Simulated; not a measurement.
# Electron bands of ZrO₂

ZrO₂ (space group P4₂/nmc, No. 137), with a = 3.596 Å and c = 5.177 Å. These bands were calculated with the PBE functional and spin–orbit coupling (a plane-wave cutoff of 420 eV and 8 × 8 × 6 k-points). Dots are the computed points. Zero is the top of the valence band.

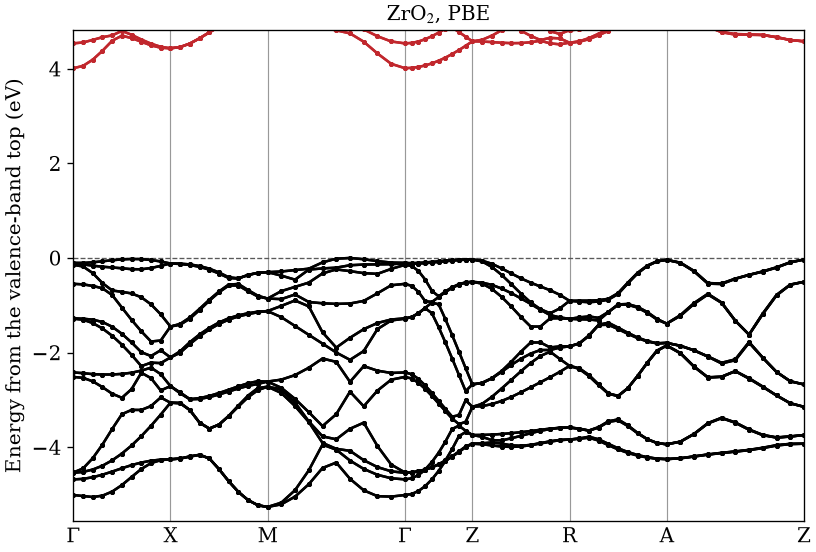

Along this path the valence-band top lies between Γ and M (about 40 % of the way from Γ) and the conduction-band bottom at Γ. That makes an indirect gap of 4.01 eV. Vertical transitions start at 4.11 eV, at Γ. The uppermost set of filled bands, 12 in number, spans 5.3 eV on these lines. Gaps from PBE tend to fall short of measured ones, often by a third or more. Pure ZrO₂ takes this form only at high temperature.

| point | highest filled (eV) | lowest empty (eV) | difference (eV) |
| --- | --- | --- | --- |
| Γ | −0.10 | 4.01 | 4.11 |
| X | −0.12 | 4.43 | 4.55 |
| M | −0.30 | 5.12 | 5.42 |
| Z | −0.03 | 4.58 | 4.61 |
| R | −0.91 | 4.55 | 5.46 |
| A | −0.04 | 5.17 | 5.21 |

Some of these levels lie outside the frame of the plot.

Cost of the run (SCF, bands and DOS, PBE, spin-orbit, ZrO2, 6 atoms, k-mesh 8×8×6, cutoff 420 eV, dense mesh 12×12×8): 64 s of wall time on 4 threads of Intel Xeon Platinum 8488C (Sapphire Rapids), shared host.
